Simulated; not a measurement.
# Dielectric function and optical constants of RbBr

Wanted: where RbBr starts to absorb, how strongly, and its refractive index. The cell comes from an older database entry, whose edges can differ from later determinations, mostly by under a per cent.

Main program and level: unnamed code; DFT, PBE, plane-wave PAW, default files, scalar-relativistic, independent-particle optical response without local fields.

The database entry behind the starting cell differs from later determinations by our own check (about 0.5 % short), so it need not match the best structure at ambient conditions.

### 1. Starting point

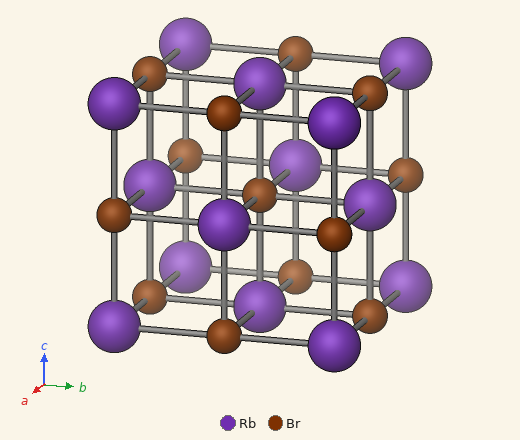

The cell as given, slightly off an axis (rubidium purple, bromine brown). This picture shows the conventional cell, with its axes. Some periodic images of atoms are drawn too.

### 2. Ground state and bands

The self-consistent density comes first; it also tells whether there is a gap, which decides the occupations and the need for a Drude term.

This step: DFT, PBE, plane-wave PAW, default files, scalar-relativistic, ground state.

Input file input.yaml:

```yaml
crystal:
  lattice:
    - [0.0, 3.427, 3.427]
    - [3.427, 0.0, 3.427]
    - [3.427, 3.427, 0.0]
  atoms:
    - { symbol: Rb, position: [0.0, 0.0, 0.0] }
    - { symbol: Br, position: [0.5, 0.5, 0.5] }
kpoints:
  mp_grid: { grid: [6, 6, 6] }
  band_path:
    path:
      - [[0.0, 0.0, 0.0], [0.5, 0.0, 0.5], [0.5, 0.25, 0.75], [0.375, 0.375, 0.75], [0.0, 0.0, 0.0], [0.5, 0.5, 0.5], [0.625, 0.25, 0.625], [0.5, 0.25, 0.75], [0.5, 0.5, 0.5], [0.375, 0.375, 0.75]]
      - [[0.625, 0.25, 0.625], [0.5, 0.0, 0.5]]
    npoints: 6
scf:
  occupations: { method: fermi_dirac, width: 0.05 }
  n_extra_bands: 6
hamiltonian:
  xc: pbe
  pseudopotentials: { kind: paw }
output:
  forces: true
  stress: true
  populations: true
  write_bands: true
  write_density: true
  write_potential: true
  elf: true
  volumetric_format: npy
```

On the command line:

```bash
> dft run input.yaml --threads 4 --pin off --max-ram 8192MiB --backend cpu --events-out ev --progress --plain --runs-dir out
```

Numbers of over 12 decimals in the logs are rounded to 6 here.

Log:

```text
scf.n_extra_bands = 6 over 8 filled bands (N_el = 16.0): the run solves 14 bands
Engine: dft, x86_64-unknown-linux-gnu
Pseudopotentials: kind: paw
Pseudopotential: Rb, paw, valence charge 9, recommended cutoff 420 eV (normal), Rb.paw
Pseudopotential: Br, paw, valence charge 7, recommended cutoff 420 eV (normal), Br.paw
Functional definition: PBE
  parameter kappa = 0.804
  parameter beta = 0.066725
  exchange = pbe_x(kappa = kappa, mu = beta*pi^2/3)
  correlation = pbe_c(beta = beta)
Crystal: 2 atoms, lattice volume = 80.496 Å³
Basis set: ecut = 420 eV, 1591 PW (Γ), exchange–correlation on 72×72×72 points (8 copies of the dense FFT grid, shifted against one another)
Bands: 14, of which v1, the nominal top of the filled ones, is band 8 counted from 1 (7 counted from 0)
Symmetry: 48 space group operations
Space group: Fm-3m (ITA 225), of the structure as read, at distance tolerance 4.3e-5 Å
k-points: 16 of 216
Non-local potential: Rb, projectors of the file, l = 0: 3, l = 1: 2, l = 2: 2
Non-local potential: Br, projectors of the file, l = 0: 2, l = 1: 2, l = 2: 2
PAW form: soft (Blöchl's): semilocal exchange-correlation on the pseudo side does not see the compensation charge
PAW one-centre angular grid: Rb, 110 points (default); XC on 64 Gauss nodes
PAW one-centre angular grid: Br, 110 points (default); XC on 64 Gauss nodes
Initial density: superposition of atomic densities (neutral atoms: chi_scale 0, normalization atom), corrected by the library's trained network
Initial wavefunctions: pseudopotential atomic-orbital guess
Functional: x = pbe(κ = 0.804, μ = 0.219515), c = pbe(β = 0.066725)
SCF iter   1: F=—  HF=-6054.052968 eV  |F-HF|=—  |Δ(HF+E_count)|=         —  Δρ=2.38e-4  dr2=7.31e-5  ethr=1.77e-3  ⟨swp⟩=8.5  Hψ=1571  notcnv=0
preconditioner: auto → none  [insulator: Δε(μ)=4.357 eV  Ē_g=14.020 eV  σ=0.050 eV  W_gap=1.00  n_scr=14 (ndim 8)  ℏωp=15.5 eV  f_vac=0.082  D(μ)=0.00/eV (n_scr^D=0)  ε∞_Penn≈2.2]
SCF iter   2: F=—  HF=-6054.053320 eV  |F-HF|=—  |Δ(HF+E_count)|=   3.52e-4  Δρ=7.60e-5  dr2=2.85e-6  ethr=4.57e-7  ⟨swp⟩=3.4  Hψ=615  notcnv=0
SCF iter   3: F=—  HF=-6054.053338 eV  |F-HF|=—  |Δ(HF+E_count)|=   1.77e-5  Δρ=2.95e-5  dr2=3.25e-7  ethr=1.78e-8  ⟨swp⟩=2.4  Hψ=315  notcnv=0
iter 4 did not close the SCF: its close was put off for the readings that it lacked (scf_convergence_deferred on its scf_iter line)
SCF iter   4: F=-6054.053341 eV  HF=-6054.053341 eV  |F-HF|=6.06e-8  |Δ(HF+E_count)|=   3.72e-6  Δρ=3.86e-6  dr2=1.08e-8  ethr=2.03e-9  ⟨swp⟩=2.0  Hψ=313  notcnv=0
iter 5 did not close the SCF: its close was put off for the readings that it lacked (scf_convergence_deferred on its scf_iter line)
SCF iter   5: F=-6054.053341 eV  HF=-6054.053341 eV  |F-HF|=1.53e-9  |Δ(HF+E_count)|=   6.58e-8  Δρ=6.02e-7  dr2=1.23e-10  ethr=6.73e-11  ⟨swp⟩=2.0  Hψ=315  notcnv=0
SCF iter   6: F=-6054.053341 eV  HF=-6054.053341 eV  |F-HF|=3.64e-12  |Δ(HF+E_count)|=   1.72e-9  Δρ=6.69e-8  dr2=4.88e-12  ethr=1.00e-12  ⟨swp⟩=9.6  Hψ=1426  notcnv=0
SCF 1 converged in 6 iterations: F = -6054.053341 eV  dr2 = 4.88e-12
  greatest PAW one-centre occupation: 0.973 electrons in one spin orbital (limit 2), on the Rb atom at site 0 (counted from 0), in its partial waves of l = 0
NSCF: frozen V_eff on 62 k-points
SCF converged after 6 iterations
Free energy (F): -6054.053341 eV
Harris-Foulkes:  -6054.053341 eV  (|F-HF|=3.64e-12)
Internal energy: -6054.053341 eV  (E = F + TS)
E sigma→0 (E₀):  -6054.053341 eV
Fermi energy:    3.468217 eV
--- Per-component energies (eV) ---
  E_band       = -107.160135
  E_kinetic    = 327.414113
  E_local      = -799.827476  (includes V_loc(G=0)·N_el)
  E_nonlocal   = 243.417160
  E_hartree    = 206.208568
  E_xc         = -396.353352
  E_vxc        = -242.073576  (∫ρ·V_xc dr)
  E_paw        = -4864.572906  (= ΣΔE_a)
  E_vpaw       = -48.507511  (= ΣTr[D̂ρ^β])
  E_aug_tail   = -0.000001  (compensation charges beyond the density's cutoff)
  E_ewald      = -770.339449
  E_smearing   = -0.000000  (= −TS)
  E_closure    = 0.000000  (closes the sum)
  Σ components = -6054.053341   (vs F -6054.053341, Δ=0.00e0)
--- Forces (eV/Å), atoms counted from 1 ---
  atom   1  Rb    -0.00000000     0.00000000    -0.00000000
  atom   2  Br     0.00000000    -0.00000000     0.00000000
  max |Σ_I F_I| component: 1.42e-29 eV/Å
--- Stress (GPa, compression-positive) ---
        1.001139      -0.000000      -0.000000
        0.000000       1.001139      -0.000000
       -0.000000      -0.000000       1.001139
  P = ⅓ Tr σ = 1.0011 GPa (10.011 kbar)
--- Band table (eV; the first three rows and the last of 16) ---
  k-point 0: bands = [... 4 lower, -7.2697, 1.2197, 1.2197, 1.2197, 5.5846, 8.5027, 8.5027, 8.5027, ... 2 higher]
  k-point 1: bands = [... 4 lower, -7.2576, 0.9163, 1.1253, 1.1253, 6.2248, 8.3687, 8.8302, 8.8302, ... 2 higher]
  k-point 2: bands = [... 4 lower, -7.2337, 0.4351, 0.9488, 0.9488, 7.4724, 8.5253, 9.7427, 9.7427, ... 2 higher]
  k-point 15: bands = [... 4 lower, -7.2739, 0.8042, 0.8080, 0.9575, 7.5319, 9.0908, 9.2050, 10.1665, ... 2 higher]
--- Löwdin populations: 2 sites ---
  site symbol       q [e]
     0     Rb      8.2735
     1     Br      7.6728
  spilling = 0.003359 (of n_electrons = 16.000000)
```

The job ended after 0.54 s (4 threads of Intel Xeon 6975P-C (Granite Rapids), shared host; peak memory 0.46 GiB).

In the SCF lines HF is the Harris–Foulkes energy and dr2 the Hartree energy of the density residual, in eV; the loop may stop once dr2 is under the threshold and the program's other checks hold. Hψ counts applications of the Hamiltonian.

Numbers from this step:

| Property | Result |
| --- | --- |
| free energy | -6054.0533 eV |
| Fermi energy | 3.468 eV |
| gap by band count | 4.365 eV |
| electrons | 16 |
| symmetry operations | 48 |
| pressure | 1.001 GPa |
| gap on the k-mesh | 4.365 eV |
| volume | 80.50 Å³ |
| gap on the path | 4.365 eV |
| least direct gap on the path | 4.365 eV |

There is a gap, 4.36 eV on the path, so no carriers' term is needed. The cell is left with a pressure of 1.0 GPa, as it stands unrelaxed at this level.

The electronic bands at the labelled points (eV, zero at the Fermi level; v1 is the highest filled band, c1 the lowest empty one):

```csv
point,v4,v3,v2,v1,c1,c2,c3,c4
Γ,-10.74,-2.25,-2.25,-2.25,2.12,5.03,5.03,5.03
X,-10.81,-2.72,-2.41,-2.41,3.36,4.88,6.95,6.96
W,-10.72,-2.74,-2.60,-2.60,4.83,4.83,6.02,6.37
K,-10.77,-2.74,-2.66,-2.51,4.10,5.88,5.91,6.62
Γ,-10.74,-2.25,-2.25,-2.25,2.12,5.03,5.03,5.03
L,-10.69,-3.24,-2.60,-2.60,4.57,5.47,7.24,7.24
U,-10.77,-2.74,-2.66,-2.51,4.10,5.88,5.91,6.62
W,-10.72,-2.74,-2.60,-2.60,4.83,4.83,6.02,6.37
L,-10.69,-3.24,-2.60,-2.60,4.57,5.47,7.24,7.24
K,-10.77,-2.74,-2.66,-2.51,4.10,5.88,5.91,6.62
jump to U,-10.77,-2.74,-2.66,-2.51,4.10,5.88,5.91,6.62
X,-10.81,-2.72,-2.41,-2.41,3.36,4.88,6.95,6.96
```

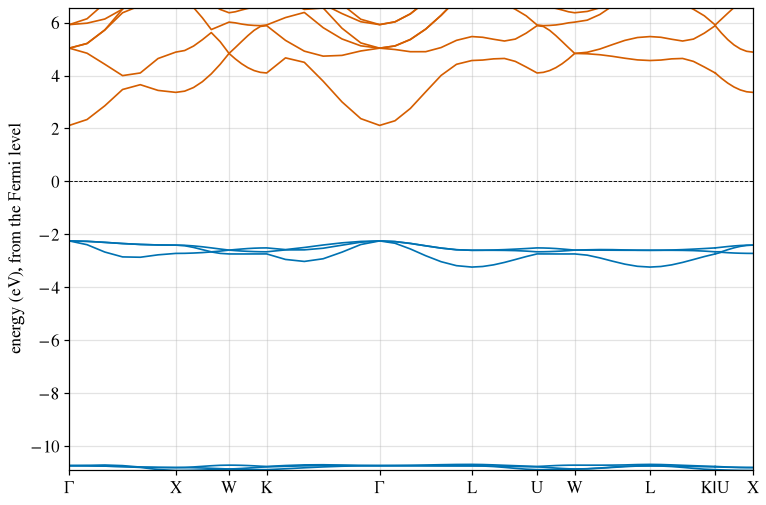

Electronic bands along the path; lines of filled and empty bands in two colours.

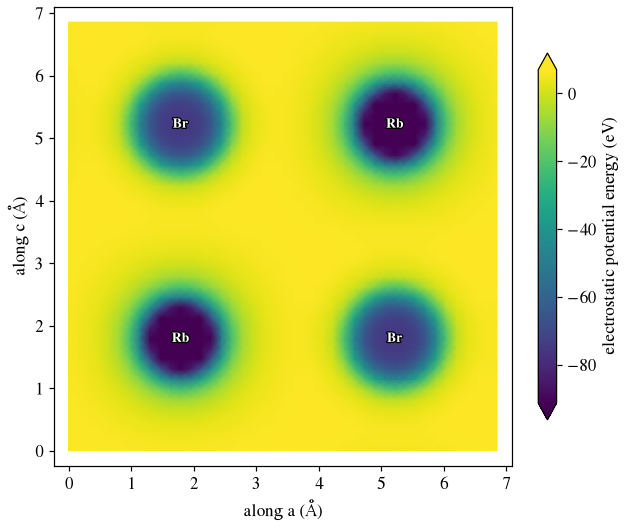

Electrostatic potential energy in the ac plane of the conventional cell at fractional y = 0.000, with atoms of Rb and Br within 0.2 Å of it. With pseudopotentials it is smooth inside the atoms' cores, unlike the true potential. The map starts off the cell's origin, so that atoms lie inside it.

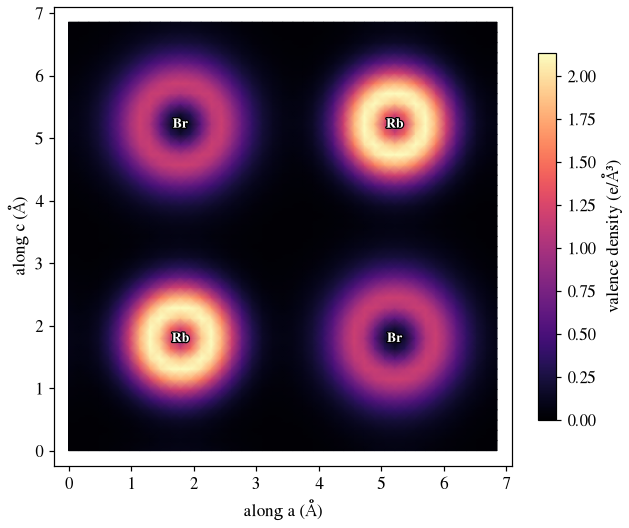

Valence density in the ac plane of the conventional cell at fractional y = 0.000, with atoms of Rb and Br within 0.2 Å of it. It is the smooth field of the valence electrons, not physical close to the nuclei. The map starts off the cell's origin, so that atoms lie inside it.

### 3. Spectrum

The spectrum is a sum over vertical transitions between filled and empty bands at the fixed density, so many empty bands are needed.

This step: DFT, PBE, plane-wave PAW, default files, scalar-relativistic, independent-particle optical response without local fields.

input.yaml, the sections that differ from step 2:

```yaml
kpoints:
  mp_grid: { grid: [6, 6, 6] }
scf:
  occupations: { method: fixed }
output:
  optics:
    e_range: [0, 20]
    de: 0.05
    sigma: 0.15
    nscf_kmesh: { grid: [8, 8, 8] }
    bands: { spectra_wanted_up_to: 20 }
# crystal, hamiltonian: as in step 2
```

Log:

```text
[...]
Crystal: 2 atoms, lattice volume = 80.496 Å³
Basis set: ecut = 420 eV, 1591 PW (Γ)
Bands: 12, of which v1, the nominal top of the filled ones, is band 8 counted from 1 (7 counted from 0)
Symmetry: 48 space group operations
[...]
k-points: 16 of 216
[...]
SCF iter   1: F=—  HF=-6054.053150 eV  |F-HF|=—  |Δ(HF+E_count)|=         —  Δρ=2.26e-4  dr2=6.28e-5  ethr=1.77e-3  ⟨swp⟩=6.1  Hψ=1106  notcnv=0  defer=29
[...]
SCF iter   7: F=-6054.053396 eV  HF=-6054.053396 eV  |F-HF|=2.73e-12  |Δ(HF+E_count)|=  3.73e-11  Δρ=2.51e-8  dr2=6.53e-13  ethr=1.00e-12  ⟨swp⟩=6.9  Hψ=822  notcnv=0
SCF 1 converged in 7 iterations: F = -6054.053396 eV  dr2 = 6.53e-13
[...]
NSCF: frozen V_eff on 29 k-points
output.optics: what the bands over the 43 summed would add to eps1, eps2 and the energy-loss function is held between a lower and an upper bound (4 Lanczos steps). eps1, eps2 and their loss function (loss_summed_bands) are given on every row as the summed bands alone make them. Along an axis, on a row where the two bounds hold the loss function to about 1 % of the greater of itself and 0.5 % of |1/eps|, its cell (loss_completed) is given, with the completed eps1 and eps2 that it is formed of (a cell that is left empty reads nan in the table and null in the record). The two bounds hold it so along every axis on all 401 rows up to 20.000 eV. [rest of the remark cut]
SCF converged after 7 iterations
Free energy (F): -6054.053396 eV
[...]
Internal energy: -6054.053396 eV  (E = F + TS)
E sigma→0 (E₀):  -6054.053396 eV
Fermi energy:    1.219748 eV
[...]
--- Band table (eV; the first three rows and the last of 16) ---
  k-point 0: bands = [... 4 lower, -7.2697, 1.2197, 1.2197, 1.2197, 5.5845, 8.5026, 8.5026, 8.5026]
  k-point 1: bands = [... 4 lower, -7.2576, 0.9163, 1.1253, 1.1253, 6.2247, 8.3686, 8.8301, 8.8301]
  k-point 2: bands = [... 4 lower, -7.2337, 0.4351, 0.9488, 0.9488, 7.4723, 8.5252, 9.7426, 9.7426]
  k-point 15: bands = [... 4 lower, -7.2739, 0.8042, 0.8080, 0.9575, 7.5319, 9.0908, 9.2049, 10.1665]
```

It took 3.1 s on 4 threads; peak memory 0.75 GiB; 11 s of CPU time.

Read-outs, printed or worked out from the files:

```
electronic dielectric constant ε∞, mean over x, y and z (by symmetry where fewer were run) : 2.819
absorption onset, first axis (α over 10⁴ cm⁻¹, or the direct gap if that lies higher)      : 4.365 eV
main peak of Im epsilon, first axis                                                        : 7.178 eV
least direct gap on the mesh                                                               : 4.365 eV
bands summed                                                                               : 43
spectra valid up to                                                                        : 29.47 eV
program's estimate of the k-sum error in Im epsilon                                        : 0.07 %
electrons in the f-sum                                                                     : 14.96
```

The Im ε, any direction has structure finer than the step of the table below, so its rows give means over 1 eV, whole bins alone (the curve runs from 0 to 20 eV). Peaks (eV: height): 7.2: 4.81, 9.2: 4.74, 14.4: 2.58, 17.6: 2.67, 19.6: 2.27.

Table of Im ε, any direction by photon energy; means over each step:

```csv
photon energy (eV),"Im ε, any direction"
3,0
4,0.0336
5,0.600
6,1.77
7,3.68
8,1.93
9,3.88
10,2.56
11,0.904
12,0.924
13,0.644
14,1.42
15,2.04
16,1.23
17,1.53
18,2.06
19,1.20
```

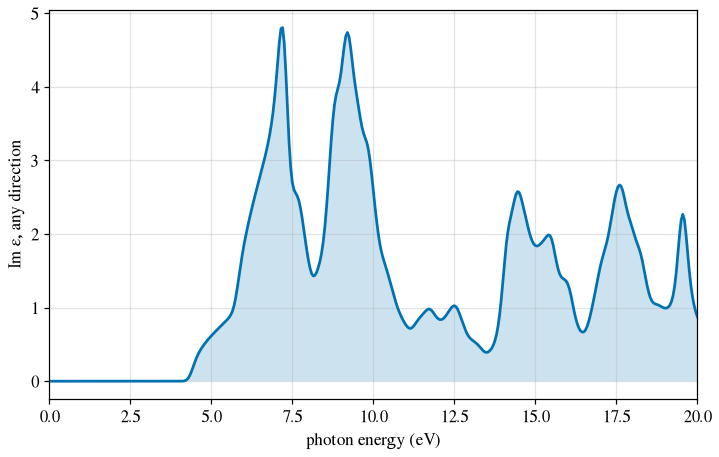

Im ε, any direction against photon energy.

Re ε, any direction against photon energy:

```
photon energy (eV)  Re ε, any direction
                 0                 2.82
                 2                 2.93
                 4                 3.49
                 6                 4.77
                 8                 1.69
                10               -0.712
                12                0.903
                14                 2.76
                16                0.401
                18              -0.0772
                20               -0.473
```

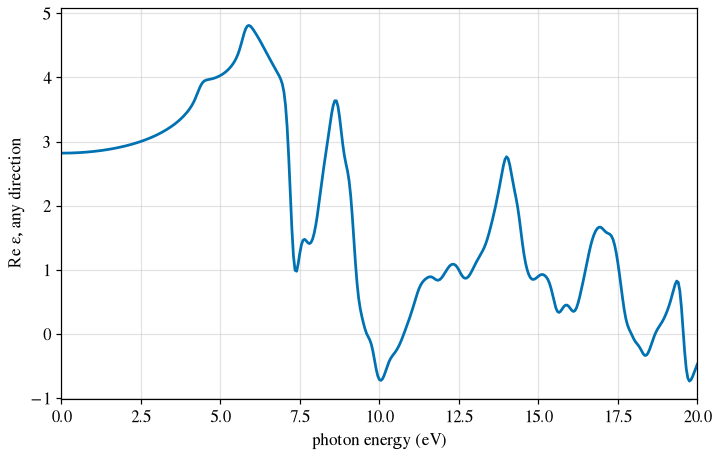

Re ε, any direction, plotted against photon energy.

The loss function −Im 1/ε at q → 0, any direction has structure finer than the step of the table below, so its rows give means over 1 eV, whole bins alone (the curve runs from 0 to 20 eV). Peaks (eV: height): 7.8: 0.328, 10.9: 1.14, 16.2: 0.892, 18.9: 0.956.

Loss function −Im 1/ε at q → 0, any direction against energy loss; means over each step:

```csv
energy loss (eV),"loss function −Im 1/ε at q → 0, any direction"
3,0
4,0.00223
5,0.0352
6,0.0702
7,0.163
8,0.246
9,0.179
10,0.412
11,0.867
12,0.528
13,0.387
14,0.168
15,0.415
16,0.677
17,0.316
18,0.495
19,0.793
```

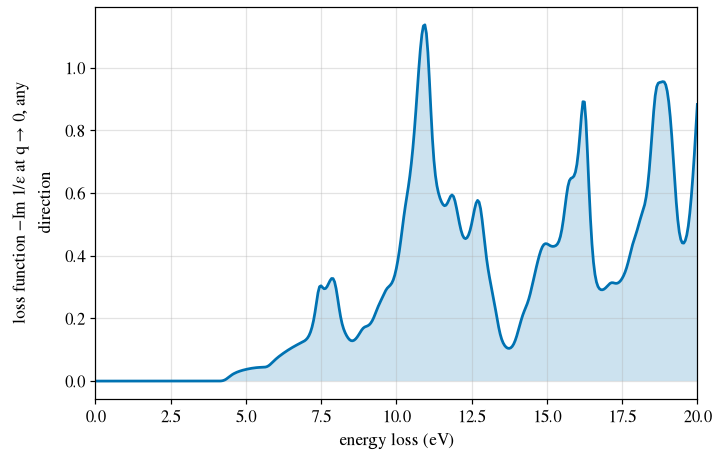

Loss function −Im 1/ε at q → 0, any direction against energy loss.

The refractive index n and extinction k by photon energy:

```csv
photon energy (eV),n,k
0,1.68,0
2,1.71,0
4,1.87,9.2e-6
6,2.22,0.412
8,1.42,0.576
10,0.993,1.30
12,1.04,0.410
14,1.71,0.400
16,0.944,0.701
18,0.999,1.04
20,0.511,0.857
```

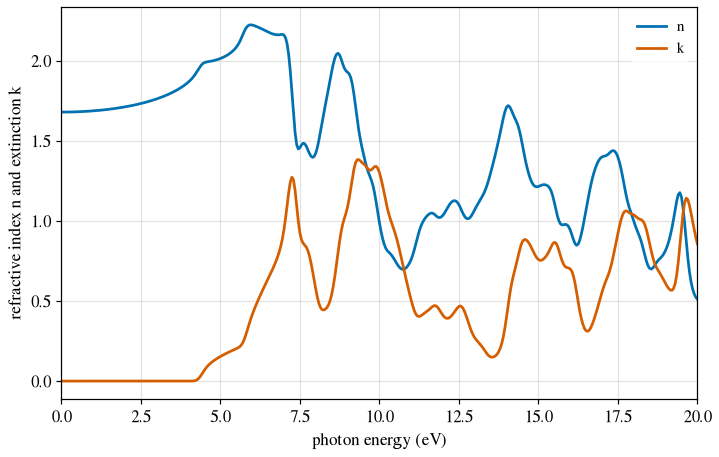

Refractive index n and extinction k against photon energy.

The reflectivity at normal incidence, any direction has structure finer than the step of the table below, so its rows give means over 1 eV, whole bins alone (the curve runs from 0 to 20 eV). Peaks (eV: height): 7.2: 23.9, 10.1: 30.0, 15.6: 14.9, 18.4: 24.2, 19.9: 33.8.

Reflectivity at normal incidence, any direction against photon energy; means over each step:

| photon energy (eV) | reflectivity at normal incidence, any direction (%) |
| --- | --- |
| 1 | 6.54 |
| 2 | 6.90 |
| 3 | 7.63 |
| 4 | 9.34 |
| 5 | 11.6 |
| 6 | 15.4 |
| 7 | 19.9 |
| 8 | 10.8 |
| 9 | 21.2 |
| 10 | 27.1 |
| 11 | 11.3 |
| 12 | 4.37 |
| 13 | 2.60 |
| 14 | 8.37 |
| 15 | 12.7 |
| 16 | 10.1 |
| 17 | 7.70 |
| 18 | 21.0 |
| 19 | 13.0 |

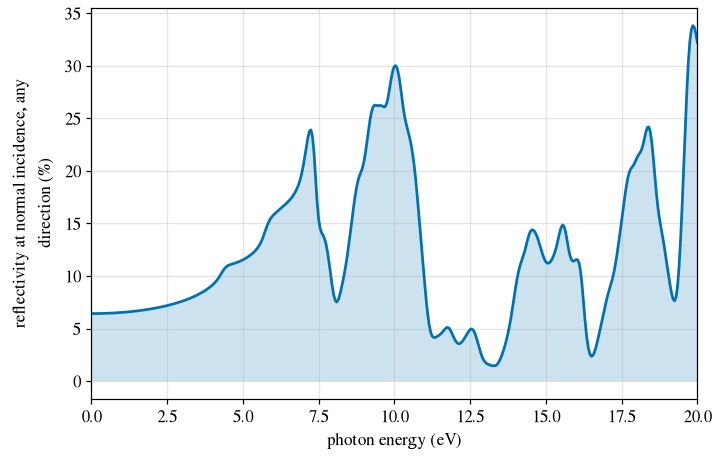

Reflectivity at normal incidence, any direction against photon energy.

(Continued in part 2 of 2.)

[Logs are printed without paths, hosts, clocks, repeated set-up lines and the standing remarks that a program may print on its own settings, such as how far it seeks lower states.]

[Hosts, paths, dates, database ids (printed as entryN), source tags and the programs' standing remarks are cut or masked in the printed files.]
